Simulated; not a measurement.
**SiH4 (triplet): one geometry, many settings at distance Si1–H2 = 1.529 Å**

What do other methods and options give for SiH4 (triplet) at this geometry, and how long do they take?

Method: the settings change from run to run; program: unnamed code, Gaussian basis.

19 further runs of the same task are left out: 12 that didn't finish, 7 set aside as unsound or not needed.

### Step 1. The system

The geometry derives from a PBE0/def2-TZVP stationary point (not a proven minimum). One bond is set to the value named and the two fragments are kept rigid.

5 atoms, charge 0, spin multiplicity 3.

Atoms are counted from 1 here; the program's logs count them from 0.

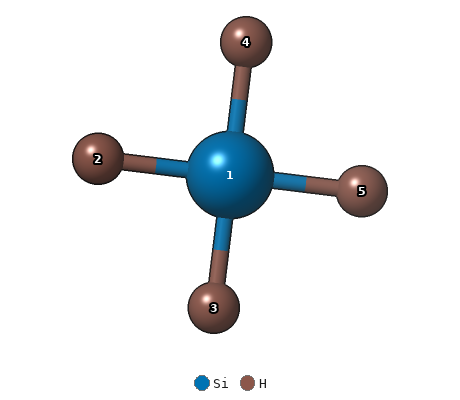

The structure; silicon blue, hydrogen brown; atoms are numbered from 1 in the order of the file.

### Step 2. CCSD(T) on UHF/6-31G

in.yaml

```yaml
crystal:
  periodic: [false, false, false]
  atoms:
    - {symbol: Si, position_ang: [0.000000, 0.000000, 0.000000]}
    - {symbol: H, position_ang: [-0.011525, 1.085107, 1.077576]}
    - {symbol: H, position_ang: [-0.016497, -1.077632, 1.084987]}
    - {symbol: H, position_ang: [0.016497, 1.077632, -1.084987]}
    - {symbol: H, position_ang: [0.011525, -1.085107, -1.077576]}
basis:
  gaussian: {orbitals: 6-31G}
magnetization: {spin_polarized: true, initial_magnetization: 2}
correlation: {method: ccsd_t, electrons: outside_noble_gas}
accuracy: high
scf: {omitted_lower_state_checks: [cluster_reference]}
output: {forces: true}
```

On the command line:

```bash
dft run in.yaml --threads 1 --pin off --events-out ev --progress --plain --max-ram 2393MiB
```

The program printed (excerpt; [...] marks lines left out):

```text
Functional definition: HF
  name "HF"
  cite "Fock, Z. Phys. 61, 126 (1930) doi:10.1007/BF01340294"
  parent pbe
[...]
474 factors; integrals over basis functions are off by at most 2.8e-9 eV
[...]
mean field -7918.43461176 eV, -290.9971046743 hartree, gradient 5.5e-8 eV, S^2 2.026291; 0 other end points of the search recorded, 0 dependent functions left out
5 core orbitals not correlated: weight in the atoms' cores, before any rotation towards them, 1.000 or more for the frozen orbitals, at most 0.000 for the correlated occupied ones
reference -7918.43461176 eV, -290.9971046743 hartree; 5, 3 occupied and 11, 13 virtual orbitals, 474 factors
second order -1.58365684 eV of doubles, -0.00000000 eV of singles
cycle   1  -2.05383918 eV  change   -4.7e-1 eV  update   6.6e-2
[...]
cycle  18  -2.37359022 eV  change  -2.5e-10 eV  update  3.0e-10
perturbative correction -0.03497714 eV, -0.0012853862 hartree
[...]
Total energy: -7920.84317912 eV, -291.0856178922 hartree
Atom 0 at     0.000000     0.000000     0.000000 Å, force    -0.000000     0.000000     0.000000 eV/Å
Atom 1 at    -0.011525     1.085107     1.077576 Å, force    -0.005108     0.480932     0.477594 eV/Å
Atom 2 at    -0.016497    -1.077632     1.084987 Å, force    -0.007312    -0.477620     0.480880 eV/Å
Atom 3 at     0.016497     1.077632    -1.084987 Å, force     0.007312     0.477620    -0.480880 eV/Å
Atom 4 at     0.011525    -1.085107    -1.077576 Å, force     0.005108    -0.480932    -0.477594 eV/Å
Dipole moment:     0.000000    -0.000000    -0.000000 e Å
Checks for a lower state left out: cluster_reference
```

Wall time 0.75 s (1 thread of Arm Neoverse V1, shared host).

From the report: ⟨S²⟩ of the determinant 2.026 (pure triplet: 2.00); correlation -2.4086 eV; T1 0.012; largest double amplitude 0.08.

### Step 3. CCSD on UHF/6-31G

Changes to in.yaml since step 2:

```diff
@@ -11,5 +11,4 @@
 magnetization: {spin_polarized: true, initial_magnetization: 2}
-correlation: {method: ccsd_t, electrons: outside_noble_gas}
-accuracy: high
-scf: {omitted_lower_state_checks: [cluster_reference]}
+correlation: {method: ccsd, electrons: all}
+scf: {lower_state_search: off}
 output: {forces: true}
```

The command is unchanged.

The program printed (excerpt; [...] marks lines left out):

```text
Functional definition: HF
  name "HF"
  cite "Fock, Z. Phys. 61, 126 (1930) doi:10.1007/BF01340294"
  parent pbe
[...]
268 factors; integrals over basis functions are off by at most 2.0e-4 eV
[...]
mean field -7918.43446559 eV, -290.9970993029 hartree, gradient 1.3e-6 eV, S^2 2.026290; 0 other end points of the search recorded, 0 dependent functions left out
reference -7918.43446559 eV, -290.9970993029 hartree; 10, 8 occupied and 11, 13 virtual orbitals, 268 factors
second order -1.68015050 eV of doubles, -0.00000000 eV of singles
cycle   1  -2.14293714 eV  change   -4.6e-1 eV  update   6.6e-2
[...]
cycle  10  -2.46205485 eV  change   -2.4e-6 eV  update   7.0e-7
[...]
Total energy: -7920.89652044 eV, -291.0875781497 hartree
Atom 0 at     0.000000     0.000000     0.000000 Å, force     0.000000     0.000000    -0.000000 eV/Å
Atom 1 at    -0.011525     1.085107     1.077576 Å, force    -0.004940     0.465121     0.461892 eV/Å
Atom 2 at    -0.016497    -1.077632     1.084987 Å, force    -0.007071    -0.461917     0.465070 eV/Å
Atom 3 at     0.016497     1.077632    -1.084987 Å, force     0.007071     0.461917    -0.465070 eV/Å
Atom 4 at     0.011525    -1.085107    -1.077576 Å, force     0.004940    -0.465121    -0.461892 eV/Å
Dipole moment:     0.000000    -0.000000    -0.000000 e Å
Checks for a lower state left out: starts, cluster_reference, orbital_swaps, neighbouring_geometries, increment
```

Wall time 0.6 s (1 thread of Arm Neoverse V1, shared host).

From the report: ⟨S²⟩ of the determinant 2.026 (pure triplet: 2.00); correlation -2.4621 eV; T1 0.008; largest double amplitude 0.08.

### Step 4. CASSCF(8,5)/def2-SVP

Changes to in.yaml since step 3:

```diff
@@ -9,6 +9,4 @@
 basis:
-  gaussian: {orbitals: 6-31G}
-magnetization: {spin_polarized: true, initial_magnetization: 2}
-correlation: {method: ccsd, electrons: all}
-scf: {lower_state_search: off}
-output: {forces: true}
+  gaussian: {orbitals: def2-SVP, fitting: {mean_field: def2-universal-jkfit}}
+magnetization: {spin_polarized: false, initial_magnetization: 2}
+correlation: {active_space: {window: {electrons: 8, orbitals: 5}, states: [{multiplicity: 3, weights: [1, 1]}]}}
```

The command is unchanged.

The program printed:

```text
Functional definition: HF
  name "HF"
  cite "Fock, Z. Phys. 61, 126 (1930) doi:10.1007/BF01340294"
  parent pbe
  exchange = exact_x
  correlation = 0
200 factors; integrals over basis functions are off by at most 3.7e-1 eV
mean field evaluation 1: about -7916.9926 eV, gradient 7.9e0 eV
mean field evaluation 2: about -7917.3179 eV, gradient 1.8e0 eV
mean field evaluation 4: about -7917.3349 eV, gradient 4.3e-2 eV
mean field -7917.33492327 eV, -290.9566918680 hartree, gradient 7.7e-6 eV, S^2 2.000000; 0 other end points of the search recorded, 0 dependent functions left out
reference -7917.33492327 eV, -290.9566918680 hartree; 10, 8 occupied and 28, 30 virtual orbitals, 200 factors
state -7917.28730713 eV, -290.9549420071 hartree
state -7913.03348223 eV, -290.7986168253 hartree
Total energy: -7915.16039468 eV, -290.8767794162 hartree
```

Run time: 0.6 s. Hardware: 1 thread of Arm Neoverse V1, shared host.

From the report: 25 determinants; active occupations (of the averaged states) 2.00, 2.00, 1.50, 1.50, 1.00.

### Step 5. CCSDT/cc-pVDZ

in.yaml

```yaml
crystal:
  periodic: [false, false, false]
  atoms:
    - {symbol: Si, position_ang: [0.000000, 0.000000, 0.000000]}
    - {symbol: H, position_ang: [-0.011525, 1.085107, 1.077576]}
    - {symbol: H, position_ang: [-0.016497, -1.077632, 1.084987]}
    - {symbol: H, position_ang: [0.016497, 1.077632, -1.084987]}
    - {symbol: H, position_ang: [0.011525, -1.085107, -1.077576]}
basis:
  gaussian: {orbitals: cc-pVDZ}
magnetization: {spin_polarized: true, initial_magnetization: 2}
hamiltonian: {xc: {name: PBE0}}
correlation: {method: ccsdt, electrons: outside_noble_gas}
scf: {lower_state_search: light}
output: {forces: true}
```

Launched as before.

The program printed (excerpt; [...] marks lines left out):

```text
Functional definition: PBE0
  name "PBE0"
  cite "Adamo & Barone, J. Chem. Phys. 110, 6158 (1999) doi:10.1063/1.478522"
  cite "Perdew, Burke & Ernzerhof, Phys. Rev. Lett. 77, 3865 (1996) doi:10.1103/PhysRevLett.77.3865"
  parent pbe
[...]
731 factors; integrals over basis functions are off by at most 2.1e-7 eV
[...]
mean field -7934.19568380 eV, -291.5763133887 hartree, gradient 3.5e-6 eV, S^2 2.004847; 0 other end points of the search recorded, 0 dependent functions left out
5 core orbitals not correlated: weight in the atoms' cores, before any rotation towards them, 1.000 or more for the frozen orbitals, at most 0.000 for the correlated occupied ones
reference -7919.79572261 eV, -291.0471245754 hartree; 5, 3 occupied and 28, 30 virtual orbitals, 731 factors
second order -3.41690796 eV of doubles, -0.08787839 eV of singles
cycle   1  -4.07584016 eV  change   -5.7e-1 eV  update   6.4e-2
[...]
cycle  12  -4.43794476 eV  change    1.1e-7 eV  update   4.1e-7
[...]
Total energy: -7924.23366737 eV, -291.2102160372 hartree
Atom 0 at     0.000000     0.000000     0.000000 Å, force     0.000000    -0.000000    -0.000000 eV/Å
Atom 1 at    -0.011525     1.085107     1.077576 Å, force    -0.001821     0.171470     0.170280 eV/Å
Atom 2 at    -0.016497    -1.077632     1.084987 Å, force    -0.002607    -0.170289     0.171452 eV/Å
Atom 3 at     0.016497     1.077632    -1.084987 Å, force     0.002607     0.170289    -0.171452 eV/Å
Atom 4 at     0.011525    -1.085107    -1.077576 Å, force     0.001821    -0.171470    -0.170280 eV/Å
Dipole moment:    -0.000000     0.000000     0.000000 e Å
```

It took 23 s on 1 thread of Arm Neoverse V1, shared host; peak memory 0.43 GiB.

From the report: ⟨S²⟩ of the determinant 2.005 (pure triplet: 2.00); correlation -4.4379 eV; T1 0.009; largest double amplitude 0.07. The orbitals are Kohn-Sham ones, so correlation energy and T1 don't compare with those on Hartree-Fock orbitals.

### Step 6. The runs in one table

Where basis and cores are those of an earlier FCI/6-31G run (-7920.8584 eV), and the state is the same kind, the miss against it is given.

```csv
level,correlated,functions,energy (eV),from FCI (meV),time
CCSD(T) on UHF/6-31G,outside noble gas,21,-7920.8432,15.2,0.75 s
CCSD on UHF/6-31G,all,21,-7920.8965,,0.6 s
"CASSCF(8,5)/def2-SVP (mean of several states)",,38,-7915.1604,,0.6 s
CCSDT/cc-pVDZ (on PBE0 orbitals),outside noble gas,38,-7924.2337,,23 s
```

### Step 7. Summary of results

| quantity | value |
| --- | --- |
| runs | 4 |
| quickest | CCSD on UHF/6-31G, 0.6 s |
| slowest | CCSDT/cc-pVDZ (on PBE0 orbitals), 23 s |

**Reading.** Total energies in different bases, with other cores or another treatment of relativity can't be set against each other. CCSDT/cc-pVDZ (on PBE0 orbitals) took 38 times as long as CCSD on UHF/6-31G; the jobs differ in more than the method.
